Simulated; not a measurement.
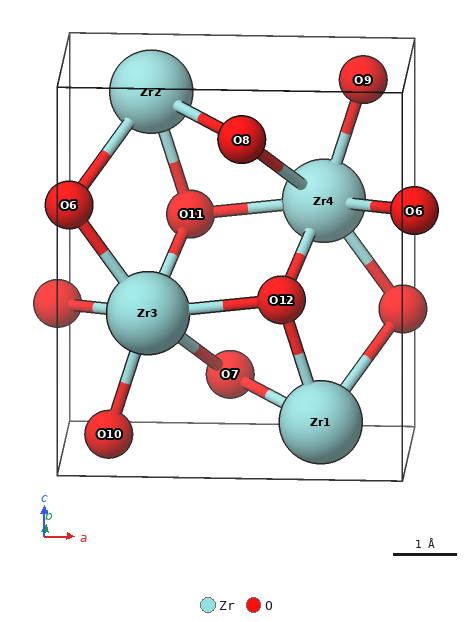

Figure 1. The structure as given in the input (ball-and-stick view of the cell of the calculation, seen at an oblique angle; atoms are numbered from 1 in the order of the input).

# Run report: ZrO2, single-point calculation

System: ZrO2 (Pnma, 12 atoms in the cell).
Method: DFT LDA, scalar-relativistic, plane waves, PAW, PAW set soft_1, no spin polarisation.

The structure derives from a Materials Project entry. Figures and captions count atoms from 1; the log counts them from 0 in places.

Input file:
```yaml
crystal:
  lattice:
    - [5.5179441257, 0.0, 0.0]
    - [0.0, 3.2832394784, 0.0]
    - [0.0, 0.0, 6.4235046201]
  atoms:
    - { symbol: Zr, position: [0.7543755766, 0.25, 0.1131268323] }
    - { symbol: Zr, position: [0.2456244234, 0.75, 0.8868731677] }
    - { symbol: Zr, position: [0.2543755766, 0.25, 0.3868731677] }
    - { symbol: Zr, position: [0.7456244234, 0.75, 0.6131268323] }
    - { symbol: O, position: [0.9743363865, 0.75, 0.3377933686] }
    - { symbol: O, position: [0.0256636135, 0.25, 0.6622066314] }
    - { symbol: O, position: [0.4743363865, 0.75, 0.1622066314] }
    - { symbol: O, position: [0.5256636135, 0.25, 0.8377933686] }
    - { symbol: O, position: [0.859469911, 0.75, 0.9266332374] }
    - { symbol: O, position: [0.140530089, 0.25, 0.0733667626] }
    - { symbol: O, position: [0.359469911, 0.75, 0.5733667626] }
    - { symbol: O, position: [0.640530089, 0.25, 0.4266332374] }
basis:
  ecutwfc: 520.0
kpoints:
  mp_grid: { grid: [4, 8, 4] }
hamiltonian:
  xc: lda
  pseudopotentials: { kind: paw, paw: { folder: soft_1 } }
scf:
  occupations: { method: gaussian, width: 0.05 }
output:
  forces: true
  stress: true
  eigenvalues: true
  write_density: true
  write_potential: true
  elf: true
  volumetric_format: npy
```

Run on 4 threads of Arm Neoverse V2, 24 GiB of memory available, shared host.

Launch command:
```bash
dft run input.yaml --threads 4 --pin off --max-ram 8192MiB --backend cpu --events-out ev --progress --plain --runs-dir out
```

Output:
```
Warning: [file] the record states the generating functional pbe (its physics header spells it `PBE`), which answers neither for hamiltonian.xc's functional nor for the lda family's — results may be inconsistent (PPs are generated against a specific XC)
Warning: [file] the record states the generating functional pbe (its physics header spells it `PBE`), which answers neither for hamiltonian.xc's functional nor for the lda family's — results may be inconsistent (PPs are generated against a specific XC)
Engine: dft, aarch64-unknown-linux-gnu
Pseudopotentials: kind: paw
Pseudopotential: Zr, paw, valence charge 12, recommended cutoff 420 eV (normal), [file]
Pseudopotential: O, paw, valence charge 6, recommended cutoff 420 eV (normal), [file]
Functional definition: SPW92
  exchange = slater_x
  correlation = pw_c
Crystal: 12 atoms, lattice volume = 116.373 Å³
Basis set: ecut = 520 eV, 3091 PW (Γ)
Bands: 60, of which v1, the nominal top of the filled ones, is band 48 counted from 1 (47 counted from 0)
Symmetry: 8 space group operations
Space group: Pnma (ITA 62), of the structure as read, at distance tolerance 4.9e-5 Å
k-points: 45 of 128
Non-local potential: Zr, projectors of the file, l = 0: 3, l = 1: 2, l = 2: 2, l = 3: 1
Non-local potential: O, projectors of the file, l = 0: 2, l = 1: 2, l = 2: 1
PAW form: soft (Blöchl's): semilocal exchange-correlation on the pseudo side does not see the compensation charge
PAW frozen core: Zr, regenerated for the run's functional, and the local potential with it (the file was generated under x = pbe(κ = 0.804, μ = 0.2195149727645171), c = pbe(β = 0.06672455060314922))
PAW frozen core: O, regenerated for the run's functional, and the local potential with it (the file was generated under x = pbe(κ = 0.804, μ = 0.2195149727645171), c = pbe(β = 0.06672455060314922))
PAW one-centre angular grid: Zr, 590 points (default); XC on 64 Gauss nodes
PAW one-centre angular grid: O, 110 points (default); XC on 64 Gauss nodes
Initial density: superposition of atomic densities (chi_scale 0.1, normalization cell, long waves kept (reshape's long-wave potential 0.00 eV rms))
Initial wavefunctions: pseudopotential atomic-orbital guess
Functional: x = slater, c = lda
SCF iter   1: F=—  HF=-20774.416701 eV  |F-HF|=—  |Δ(HF+E_count)|=         —  Δρ=5.69e-2  dr2=2.57e0  ethr=3.10e-3  ⟨swp⟩=5.7  Hψ=10283  notcnv=0  defer=1
preconditioner: auto → Resta (q_TF=auto, 2.642 Å⁻¹)  ε∞=4.5  [insulator: Δε(μ)=2.694 eV  Ē_g=17.195 eV  σ=0.050 eV  W_gap=1.00  n_scr=38 (ndim 8)  ℏωp=32.3 eV  f_vac=0.000  D(μ)=0.00/eV (n_scr^D=0)  ε∞_Penn≈4.5]
SCF iter   2: F=—  HF=-20774.268374 eV  |F-HF|=—  |Δ(HF+E_count)|=   1.48e-1  Δρ=3.05e-2  dr2=6.20e-1  ethr=2.67e-3  ⟨swp⟩=2.7  Hψ=4619  notcnv=0  defer=235
SCF iter   3: F=—  HF=-20774.266842 eV  |F-HF|=—  |Δ(HF+E_count)|=   1.53e-3  Δρ=1.45e-2  dr2=1.89e-1  ethr=6.45e-4  ⟨swp⟩=2.2  Hψ=4130  notcnv=0  defer=235
SCF iter   4: F=—  HF=-20774.235904 eV  |F-HF|=—  |Δ(HF+E_count)|=   3.09e-2  Δρ=2.32e-3  dr2=4.22e-3  ethr=1.96e-4  ⟨swp⟩=2.0  Hψ=3950  notcnv=0  defer=235
SCF iter   5: F=—  HF=-20774.236567 eV  |F-HF|=—  |Δ(HF+E_count)|=   6.63e-4  Δρ=1.34e-3  dr2=1.50e-3  ethr=4.39e-6  ⟨swp⟩=2.0  Hψ=4265  notcnv=0  defer=235
SCF iter   6: F=—  HF=-20774.236359 eV  |F-HF|=—  |Δ(HF+E_count)|=   2.08e-4  Δρ=2.17e-4  dr2=2.72e-5  ethr=1.56e-6  ⟨swp⟩=2.0  Hψ=3885  notcnv=0  defer=235
SCF iter   7: F=—  HF=-20774.236362 eV  |F-HF|=—  |Δ(HF+E_count)|=   3.66e-6  Δρ=3.20e-5  dr2=1.03e-6  ethr=2.83e-8  ⟨swp⟩=2.1  Hψ=3855  notcnv=0  defer=235
SCF iter   8: F=-20774.236362 eV  HF=-20774.236362 eV  |F-HF|=2.98e-10  |Δ(HF+E_count)|=  4.69e-10  Δρ=3.65e-6  dr2=9.52e-9  ethr=1.04e-10  ⟨swp⟩=16.1  Hψ=20426  notcnv=0
SCF 1 converged in 8 iterations: F = -20774.236362 eV  dr2 = 9.52e-9
  greatest PAW one-centre occupation: 0.993 electrons in one spin orbital (limit 2), on the Zr atom at site 3 (counted from 0), in its partial waves of l = 0
```

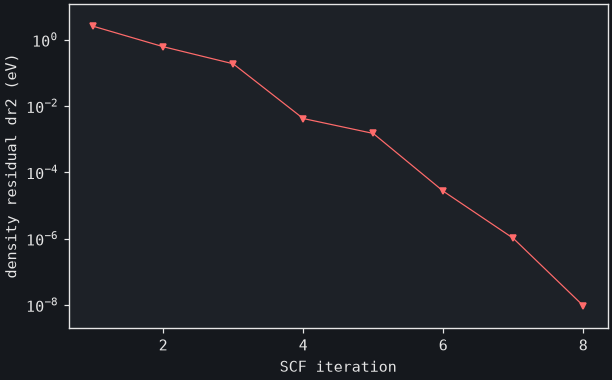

Figure 2. Convergence of the self-consistent field: density residual dr2 against the SCF iteration. The residual falls at every step.

```
SCF converged after 8 iterations
Free energy (F): -20774.236362 eV
Harris-Foulkes:  -20774.236362 eV  (|F-HF|=2.98e-10)
Internal energy: -20774.236362 eV  (E = F + TS)
E sigma→0 (E₀):  -20774.236362 eV
Fermi energy:    15.276856 eV
--- Per-component energies (eV) ---
  E_band       = -68.650098
  E_kinetic    = 2626.153721
  E_local      = -3679.828216  (includes V_loc(G=0)·N_el)
  E_nonlocal   = 740.725518
  E_hartree    = 1228.674543
  E_xc         = -1189.833503
  E_vxc        = -1470.166973  (∫ρ·V_xc dr)
  E_paw        = -12648.079499  (= ΣΔE_a)
  E_vpaw       = -742.884384  (= ΣTr[D̂ρ^β])
  E_aug_tail   = 0.001704  (compensation charges beyond the density's cutoff)
  E_ewald      = -7854.307604
  E_core_change = 2.256972  (= ΣΔE_core)
  E_smearing   = -0.000000  (= −TS)
  E_closure    = 0.000000  (closes the sum)
  Σ components = -20774.236362   (vs F -20774.236362, Δ=0.00e0)
--- Forces (eV/Å), atoms counted from 1 ---
  atom   1  Zr    -0.00012654     0.00000000    -0.00457741
  atom   2  Zr     0.00012654     0.00000000     0.00457741
  atom   3  Zr    -0.00012654     0.00000000     0.00457741
  atom   4  Zr     0.00012654     0.00000000    -0.00457741
  atom   5  O     -0.00067103     0.00000000     0.00218041
  atom   6  O      0.00067103     0.00000000    -0.00218041
  atom   7  O     -0.00067103     0.00000000    -0.00218041
  atom   8  O      0.00067103     0.00000000     0.00218041
  atom   9  O      0.00255788     0.00000000    -0.00091464
  atom  10  O     -0.00255788     0.00000000     0.00091464
  atom  11  O      0.00255788     0.00000000     0.00091464
  atom  12  O     -0.00255788     0.00000000    -0.00091464
  max |Σ_I F_I| component: 8.67e-19 eV/Å
--- Stress (GPa, compression-positive) ---
       -0.022952       0.000000       0.000000
        0.000000       0.023682       0.000000
        0.000000       0.000000      -0.012742
  P = ⅓ Tr σ = -0.0040 GPa (-0.040 kbar)
--- Band table (eV; the first three rows and the last of 45) ---
  k-point 0: bands = ["-33.7156", "-33.6370", "-33.6353", "-33.6241", "-12.6748", "-12.3958", "-12.2467", "-12.0005", "-11.9235", "-11.7671", "-11.7118", "-11.6009", "-11.5768", "-11.5550", "-11.5419", "-11.5336", "-4.5525", "-3.0172", "-2.5595", "-2.2164", "-2.1521", "-2.1010", "-1.8360", "-1.7867", "8.5794", "8.6825", "8.8470", "9.1802", "9.5396", "9.6185", "9.6975", "9.8072", "10.1131", "10.3003", "10.3895", "10.4241", "11.1280", "11.2456", "11.3744", "11.6328", "11.8631", "12.0925", "12.5996", "12.8424", "12.9015", "13.5934", "13.8025", "13.8757", "16.6780", "17.7697", "17.9058", "18.1202", "18.8650", "18.8796", "19.0599", "19.6773", "19.7557", "20.0556", "20.2113", "20.2767"]
  k-point 1: bands = ["-33.7072", "-33.6587", "-33.6235", "-33.6227", "-12.6048", "-12.3054", "-12.1947", "-12.1741", "-11.8642", "-11.7681", "-11.7155", "-11.6956", "-11.6046", "-11.5574", "-11.5498", "-11.5360", "-4.3036", "-2.9754", "-2.8715", "-2.2975", "-2.0653", "-2.0268", "-1.8430", "-1.8042", "8.3723", "8.6496", "8.9116", "9.0228", "9.3250", "9.3751", "9.7902", "10.1016", "10.1739", "10.3885", "10.5716", "10.8578", "10.9881", "11.3363", "11.4098", "11.4587", "11.8603", "12.3081", "12.5830", "12.6776", "13.1959", "13.4988", "13.5837", "13.6580", "17.0034", "17.7344", "17.9630", "18.2261", "18.5938", "18.7433", "18.7756", "19.2702", "20.0396", "20.1464", "20.3583", "20.4169"]
  k-point 2: bands = ["-33.6855", "-33.6855", "-33.6206", "-33.6206", "-12.4243", "-12.4243", "-12.0856", "-12.0856", "-11.9700", "-11.9700", "-11.6537", "-11.6537", "-11.6324", "-11.6324", "-11.5395", "-11.5395", "-3.6841", "-3.6841", "-2.5556", "-2.5556", "-1.9935", "-1.9935", "-1.8437", "-1.8437", "8.3943", "8.3943", "8.7810", "8.7810", "9.7134", "9.7134", "9.7652", "9.7652", "10.2457", "10.2457", "10.8720", "10.8720", "10.9744", "10.9744", "11.9016", "11.9016", "12.1089", "12.1089", "12.5605", "12.5605", "13.2296", "13.2296", "13.4916", "13.4916", "17.5706", "17.5706", "18.2564", "18.2564", "18.5061", "18.5061", "18.5331", "18.5331", "20.2354", "20.2354", "20.4167", "20.4167"]
  k-point 44: bands = ["-33.6081", "-33.6081", "-33.6081", "-33.6081", "-12.5137", "-12.5137", "-12.5137", "-12.5137", "-11.8666", "-11.8666", "-11.8666", "-11.8666", "-11.6964", "-11.6964", "-11.6964", "-11.6964", "-2.8196", "-2.8196", "-2.8196", "-2.8196", "-2.0810", "-2.0810", "-2.0810", "-2.0810", "8.3879", "8.3879", "8.3879", "8.3879", "9.2598", "9.2598", "9.2598", "9.2598", "10.5526", "10.5526", "10.5526", "10.5526", "12.0774", "12.0774", "12.0774", "12.0774", "12.5464", "12.5464", "12.5464", "12.5464", "13.0541", "13.0541", "13.0541", "13.0541", "19.2926", "19.2926", "19.2926", "19.2926", "19.5734", "19.5734", "19.5734", "19.5734", "20.6587", "20.6587", "20.6587", "20.6587"]
```

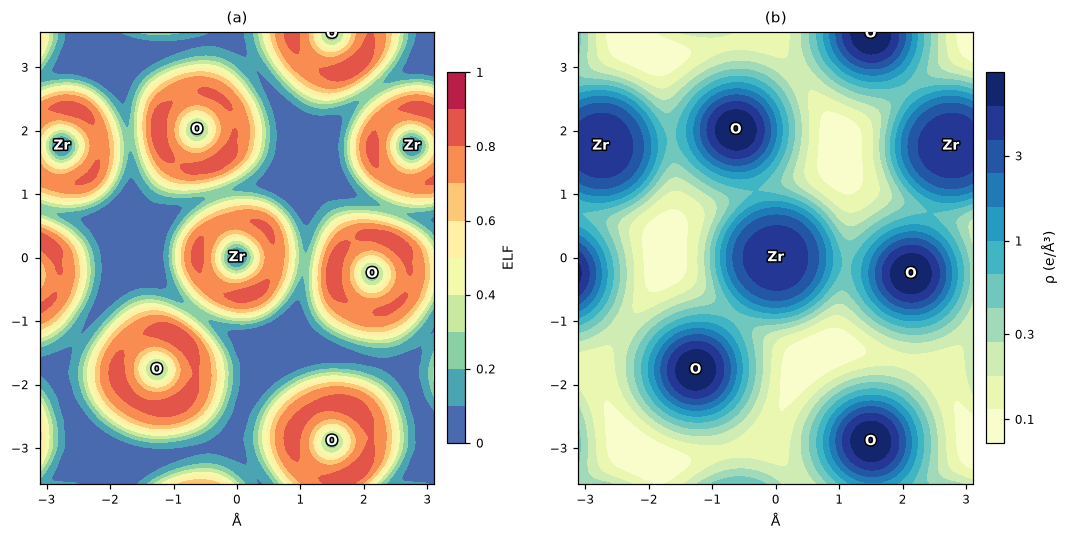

Figure 3. (a) ELF; (b) valence pseudo-density on the (010) plane of the conventional cell. Atoms in the plane: Zr and O. Zr–O (2.11 Å): ρ at the midpoint is about 0.66 e/Å³; the ELF peaks at about 0.85 in the valence shell of O, 0.6 Å from its nucleus, and drops to about 0.20 between the two atoms. Zr–O (2.17 Å): ρ at the midpoint is about 0.59 e/Å³; the ELF peaks at about 0.85 in the valence shell of O, 0.7 Å from its nucleus, and drops to about 0.25 between the two atoms. Away from the nuclei the density in this plane falls to 0.07 e/Å³ at its lowest. The strong features right at Zr lie inside the PAW spheres (semicore, d or f shells) and say nothing about bonding. Core electrons are frozen (PAW), so the fields are smoothed inside the atomic spheres.

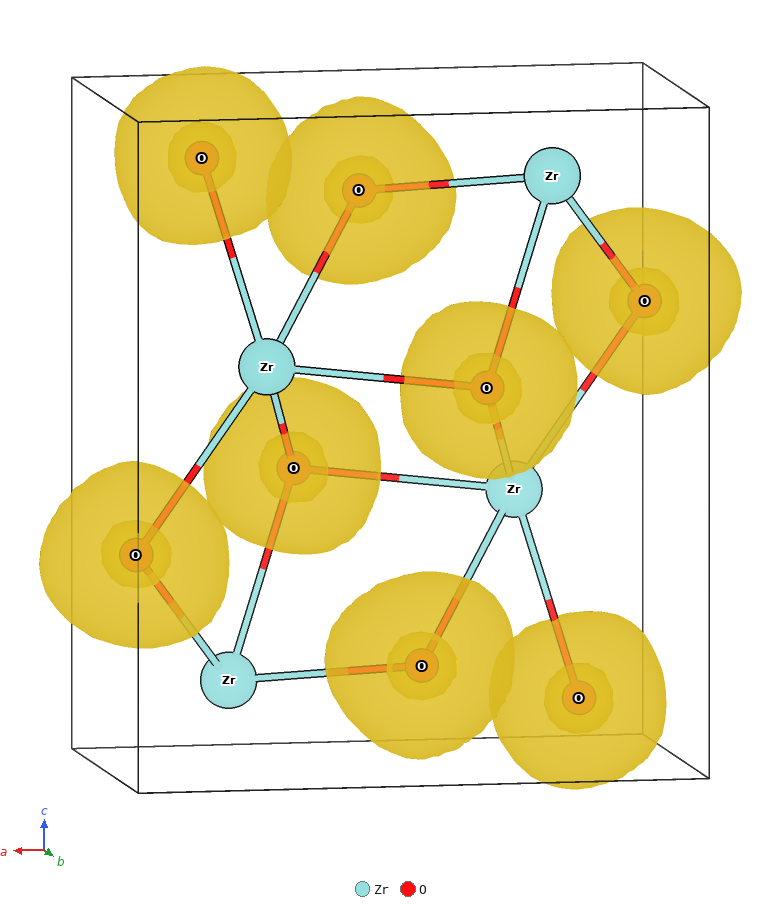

Figure 4. Isosurface of the electron localisation function at 0.65 (yellow), seen at an oblique angle. Core shells and regions of very low density are left out. Sticks mark near contacts. The outline is the cell set on symmetry axes. Values along the shortest contacts: Zr–O (2.11 Å): the ELF peaks at about 0.85 in the valence shell of O, 0.6 Å from its nucleus, and drops to about 0.20 between the two atoms. Zr–O (2.17 Å): the ELF peaks at about 0.85 in the valence shell of O, 0.7 Å from its nucleus, and drops to about 0.25 between the two atoms.

Key numbers:

```csv
quantity,value
outcome,converged
space group (tolerance 0.01 Å),Pnma (62)
electrons treated,96
free energy,−20774.2364 eV
Fermi energy,15.277 eV
gap on the k-point mesh,2.80 eV
pressure,0.00 GPa
largest force (length of the vector),0.005 eV/Å
wall time,10 s (CPU time 39 s)
peak memory,0.68 GiB
```

Notes:

Warnings of the run: the PAW datasets were made with another functional.
